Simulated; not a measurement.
# The first electron to leave Br⁸⁺

Br⁸⁺ stands in [Ar] 3d(3/2: 4, 5/2: 5). From which sub-shell is an electron easiest to take? Each removal is a run of its own. The parent's configuration is the lowest that an earlier search found at this level.

The numbers are computed with a radial shooting solver on a logarithmic mesh, Libxc functionals (Dirac Kohn-Sham, relativistic LDA (MacDonald-Vosko exchange, VWN5 correlation), spin-unpolarised, spherical densities, finite nucleus), except any that are marked as measured or tabulated.

**1. Starting point**

```
element            : bromine (Z = 35)
charge             : +8
electrons          : 27
configuration      : [Ar] 3d(3/2: 4, 5/2: 5)
nuclear rms radius : 4.1629 fm
```

In the logs a row gives level, spin channel, occupation and eigenvalue; Etot, Ekin, Encl (electron-nucleus), Eh (Hartree) and Exc are energies, all in hartree; err is the last residual, it the number of iterations.

A shell typed twice in an input gives the lower j, then the higher j.

**2. The parent, Br⁸⁺**

From an earlier run at this level the parent has E = -2580.048716 hartree and these outer levels (eV):

| level | occupation | energy (eV) |
| --- | --- | --- |
| 2s1/2 | 2 | -1877.4 |
| 2p1/2 | 2 | -1709.0 |
| 2p3/2 | 4 | -1661.8 |
| 3s1/2 | 2 | -381.29 |
| 3p1/2 | 2 | -322.13 |
| 3p3/2 | 4 | -315.04 |
| 3d3/2 | 4 | -211.49 |
| 3d5/2 | 5 | -210.30 |

**3. Remove 3d5/2: [Ar] 3d(3/2: 4, 5/2: 4)**

Input:

```text
Z 35
configuration [Ar] 3d4 3d4
relativity Dirac
functional lda_x_rel,vwn5
spin unpolarised
j_filling energy
nucleus finite rms 4.1629 fm
c 137.035999084
```

Log:

```text
1s1/2   1   2.0000        -493.96070022
2s1/2   1   2.0000         -70.56780888
2p1/2   1   2.0000         -64.37995404
2p3/2   1   4.0000         -62.64509915
3s1/2   1   2.0000         -15.35498407
3p1/2   1   2.0000         -13.17905761
3p3/2   1   4.0000         -12.91030373
3d3/2   1   4.0000          -9.11463335
3d5/2   1   4.0000          -9.06839904
Etot -2571.6561774179913
Ekin 2631.990882885055
Encl -6029.808461633902
Eh 906.3082643905931
Exc -80.14686305973743
err 2.2492457446535592e-09
it 14
```

E − E(parent) = 228.37 eV.

**4. Remove 3d3/2: [Ar] 3d(3/2: 3, 5/2: 5)**

Settings, as their differences from step 3:

```diff
@@ -1,3 +1,3 @@
 Z 35
-configuration [Ar] 3d4 3d4
+configuration [Ar] 3d3 3d5
 relativity Dirac
```

Log:

```text
1s1/2   1   2.0000        -493.96939866
2s1/2   1   2.0000         -70.57512049
2p1/2   1   2.0000         -64.38770376
2p3/2   1   4.0000         -62.65279124
3s1/2   1   2.0000         -15.35734615
3p1/2   1   2.0000         -13.18148281
3p3/2   1   4.0000         -12.91266028
3d3/2   1   3.0000          -9.11726055
3d5/2   1   5.0000          -9.07100066
Etot -2571.609930321633
Ekin 2631.8530458870046
Encl -6029.511024671174
Eh 906.1877704321108
Exc -80.13972196957457
err 2.247710980424883e-09
it 14
```

E − E(parent) = 229.63 eV.

**5. Remove 3p3/2: [Ne] 3s2 3p(1/2: 2, 3/2: 3) 3d(3/2: 4, 5/2: 5)**

Settings, as their differences from step 4:

```diff
@@ -1,3 +1,3 @@
 Z 35
-configuration [Ar] 3d3 3d5
+configuration [Ne] 3s2 3p2 3p3 3d4 3d5
 relativity Dirac
```

Log:

```text
1s1/2   1   2.0000        -494.15544939
2s1/2   1   2.0000         -70.55134588
2p1/2   1   2.0000         -64.39006156
2p3/2   1   4.0000         -62.65151987
3s1/2   1   2.0000         -15.35507578
3p1/2   1   2.0000         -13.17996584
3p3/2   1   3.0000         -12.91172244
3d3/2   1   4.0000          -9.10293030
3d5/2   1   5.0000          -9.05693505
Etot -2567.807811123945
Ekin 2628.0275474062655
Encl -6021.768927631311
Eh 905.9655552108525
Exc -80.03198610975181
err 2.543262163058985e-09
it 14
```

E − E(parent) = 333.09 eV.

**6. Remove 3p1/2: [Ne] 3s2 3p(1/2: 1, 3/2: 4) 3d(3/2: 4, 5/2: 5)**

Settings, as their differences from step 5:

```diff
@@ -1,3 +1,3 @@
 Z 35
-configuration [Ne] 3s2 3p2 3p3 3d4 3d5
+configuration [Ne] 3s2 3p1 3p4 3d4 3d5
 relativity Dirac
```

Log:

```text
1s1/2   1   2.0000        -494.18804168
2s1/2   1   2.0000         -70.56968552
2p1/2   1   2.0000         -64.40928677
2p3/2   1   4.0000         -62.67054506
3s1/2   1   2.0000         -15.36291003
3p1/2   1   1.0000         -13.18800391
3p3/2   1   4.0000         -12.91952615
3d3/2   1   4.0000          -9.11129761
3d5/2   1   5.0000          -9.06523481
Etot -2567.539450550801
Ekin 2627.201396642444
Encl -6020.343937008682
Eh 905.6124457732444
Exc -80.00935595780788
err 2.5221044738110424e-09
it 14
```

E − E(parent) = 340.39 eV.

**7. Summary of results**

| case | final configuration | Δ-SCF (eV) | −ε of the level emptied (eV) |
| --- | --- | --- | --- |
| remove 3d5/2 | [Ar] 3d(3/2: 4, 5/2: 4) | 228.37 | 210.30 |
| remove 3d3/2 | [Ar] 3d(3/2: 3, 5/2: 5) | 229.63 | 211.49 |
| remove 3p3/2 | [Ne] 3s2 3p(1/2: 2, 3/2: 3) 3d(3/2: 4, 5/2: 5) | 333.09 | 315.04 |
| remove 3p1/2 | [Ne] 3s2 3p(1/2: 1, 3/2: 4) 3d(3/2: 4, 5/2: 5) | 340.39 | 322.13 |

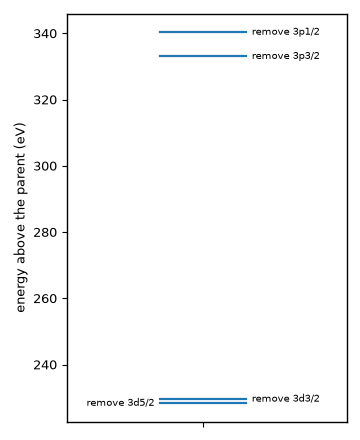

Cost of each removal (blue) and rearrangement (red).

What this shows: Removal from 3d5/2 costs least (228.37 eV), ahead of 3d3/2 (229.63 eV). 3d5/2 is also the highest occupied level of the parent. NIST lists 224 eV (theoretical), between the same two configurations. Spin polarisation and multiplet splitting are left out, so open shells lie too high by an amount that depends on their filling.

Timing: 5 timed runs behind this took 0.07 s of wall time each, on one thread (processor not recorded).
